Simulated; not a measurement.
# Bands of MoSe₂ along high-symmetry lines, by element

Two layers of MoSe₂, a = 3.288 Å in the plane. Calculated with the PBE functional and spin–orbit coupling (a plane-wave cutoff of 420 eV and 12 × 12 × 1 k-points). The size of the dots shows how much of each state lies on each element, as shares of the weight projected on atoms.

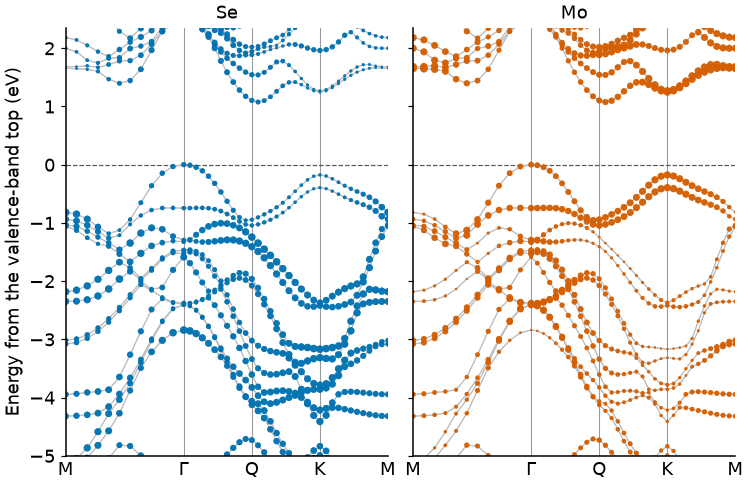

At the valence-band top, at Γ, 55 % of the weight lies on Mo and 45 % on Se. At the conduction-band bottom, between Q and K (about 9 % of the way from Q), 61 % of the weight lies on Mo and 39 % on Se. Along this path the valence-band top lies at Γ and the conduction-band bottom between Q and K (about 9 % of the way from Q). The gap between them is 1.07 eV and indirect; the smallest vertical gap is 1.42 eV, at K. Gaps from PBE tend to fall short of measured ones, often by a third or more.

Measured cost: 5.4 min on 4 threads of Arm Neoverse V2, shared host (SCF and bands, PBE+D3(BJ), spin-orbit, MoSe2, 6 atoms, k-mesh 12×12×1, cutoff 420 eV).
